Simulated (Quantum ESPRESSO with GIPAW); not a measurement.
# Ge3N4: telling polymorphs apart by 15N NMR

All values are calculated: GIPAW with PBEsol, plane-wave PAW files from pslibrary 1.0.0 recipes, without spin-orbit coupling and without the macroscopic shape term, which differs by a few ppm between crystals (Quantum ESPRESSO with GIPAW, a patched development version). 

Some cells are computed entries of the Materials Project and may be hypothetical forms.

3 structures of Ge3N4 from crystal databases, some of which may be hypothetical or stable only far from ambient conditions:

```csv
form,space group,atoms in the primitive cell,its edges (Å),geometry,N sites
A,I-43d,14,"5.95, 5.95, 5.95",atoms relaxed,bound to Ge3 (8 atoms)
B,P6_3/m,14,"8.05, 8.05, 3.08",atoms relaxed,bound to Ge3 (6 atoms); bound to Ge3 (2 atoms)
C,Fd-3m,14,"5.88, 5.88, 5.88",atoms relaxed,bound to Ge4 (8 atoms)
```

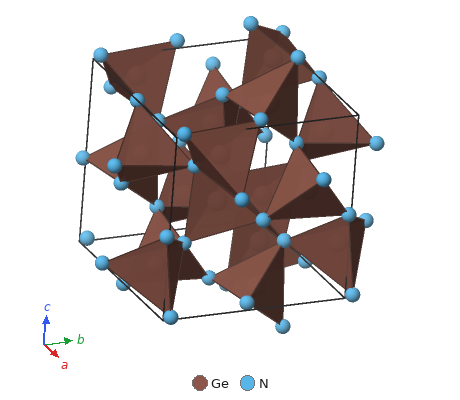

Form A (germanium brown, nitrogen blue). Bonds to atoms that aren't drawn are left out. Some periodic images of atoms are drawn too.

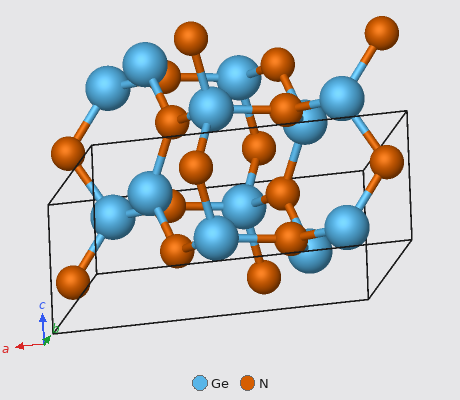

Form B (germanium blue, nitrogen orange). 1×1×2 cells are drawn.

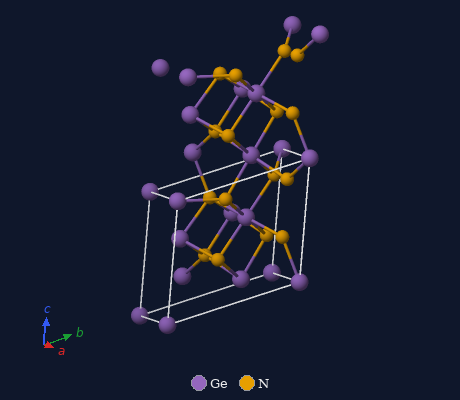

Form C (germanium purple, nitrogen orange). Bonds to atoms that aren't drawn are left out. 1×1×2 cells are drawn. Some periodic images of atoms are drawn too.

One of them gives these 15N lines:

```csv
σ_iso (ppm),relative area,span (ppm)
111.7,3,23.8
81.1,1,18.0
```

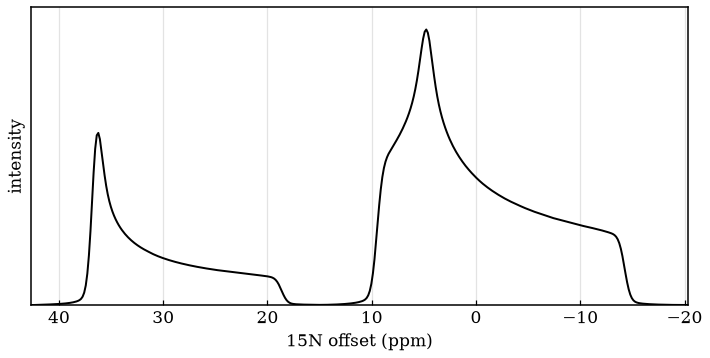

Simulated spectrum: 15N static powder, 18.8 T (81.2 MHz), lines broadened by 1.0 ppm; the axis counts ppm from the isotropic position of the most shielded site, as −Δσ; rigid lattice, with dipolar and J couplings left out. Most prominent maxima (ppm: height): 36.2: 0.62, 4.8: 1.00.

**Question.** Which form is it?

Form B (P6_3/m). The calculated lines of all forms:

```csv
form,σ_iso (ppm),relative area,span (ppm)
A,73.4,1,36.3
B,111.7,3,23.8
B,81.1,1,18.0
C,-0.7,1,6.8
```

What tells it apart: from A, the number of sites (2 against 1); from C, the number of sites (2 against 1).

Wall times in the study that this comes from, which may hold more runs than are used here (PBEsol, Ge3N4, 14 atoms, cutoff 55 Ry), on shared hosts:

| program | run | k-mesh | hardware | wall time |
| --- | --- | --- | --- | --- |
| Quantum ESPRESSO's pw.x | SCF | 6×6×6 | 8 MPI ranks of Arm Neoverse V2 | 44 s |
| Quantum ESPRESSO's gipaw.x | NMR shieldings | 6×6×6 | 8 MPI ranks of Arm Neoverse V2 | 15 min |
| Quantum ESPRESSO's pw.x | SCF | 4×4×9 | 8 MPI ranks of Arm Neoverse V1 | 94 s |
| Quantum ESPRESSO's gipaw.x | NMR shieldings | 4×4×9 | 8 MPI ranks of Arm Neoverse V1 | 40 min |
| Quantum ESPRESSO's pw.x | SCF | 6×6×6 | 4 MPI ranks of Arm Neoverse V2 | 70 s |
| Quantum ESPRESSO's gipaw.x | NMR shieldings | 6×6×6 | 4 MPI ranks of Arm Neoverse V2 | 26 min |

Each time is that of one step. Some steps read the files of earlier runs, which need not all be listed here.

[Logs are printed without paths, hosts, clocks, repeated set-up lines and the standing remarks that a program may print on its own settings, such as how far it seeks lower states.]

[Hosts, paths, dates, database ids (printed as entryN), source tags and the programs' standing remarks are cut or masked in the printed files.]

[This study's Quantum ESPRESSO runs used a patched development version (8.0dev).]
